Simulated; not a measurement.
# Magnetic order in a calculation of AlFe₃

AlFe₃, cubic, space group Pm3̄m (No. 221). Collinear spins, PBEsol. Red arrows stand for moments up, blue ones for moments down; the arrows' direction in space is only a way to draw them. Other atoms are drawn small. Thin lines mark a cell that repeats in the calculation.

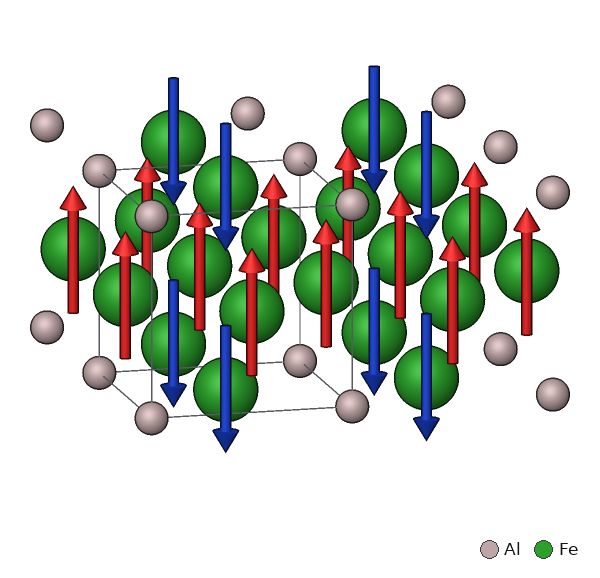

The Fe atoms carry 1.84 μB each, as the program attributes them to the atoms. The moments don't cancel: 1.81 μB remain in this cell. One run doesn't tell whether another order has a lower energy.

The run (SCF, PBEsol, spin-polarised, AlFe3, 4 atoms, k-mesh 12×12×12, cutoff 420 eV) took 27 s on 4 threads of Arm Neoverse V1, shared host.
